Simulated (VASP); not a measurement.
# Bands of ZnS along high-symmetry lines by LDA, PBE and r²SCAN

Sphalerite (ZnS) in the cubic space group F4̄3m, with a = 5.409 Å. The same cell and path were run with LDA, PBE and r²SCAN in VASP. Each set has its zero at its own valence-band top.

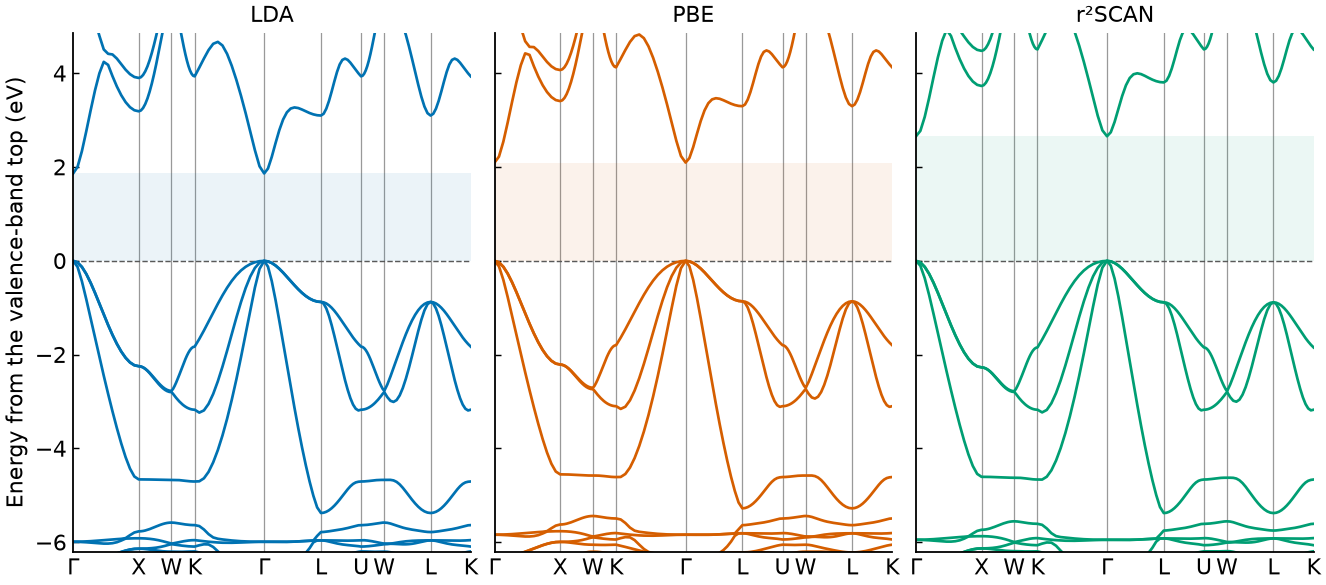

| functional | gap on the path (eV) | smallest vertical gap (eV) | valence top | conduction bottom |
| --- | --- | --- | --- | --- |
| LDA | 1.86 | 1.86 | Γ | Γ |
| PBE | 2.10 | 2.10 | Γ | Γ |
| r²SCAN | 2.66 | 2.66 | Γ | Γ |

r²SCAN gives the widest gap on this path, 2.66 eV, and LDA the narrowest, 1.86 eV: 0.80 eV apart. Both band edges stay at the same points.

Values given without a source come from calculations.

What the underlying runs cost (VASP, SCF and bands, ZnS, 2 atoms, k-mesh 5×5×5, cutoff 400 eV), all on 4 MPI ranks of Intel Xeon Platinum 8488C (Sapphire Rapids), shared host:

| level | wall time |
| --- | --- |
| LDA | 31 s |
| PBE | 27 s |
| r2SCAN | 1.7 min |
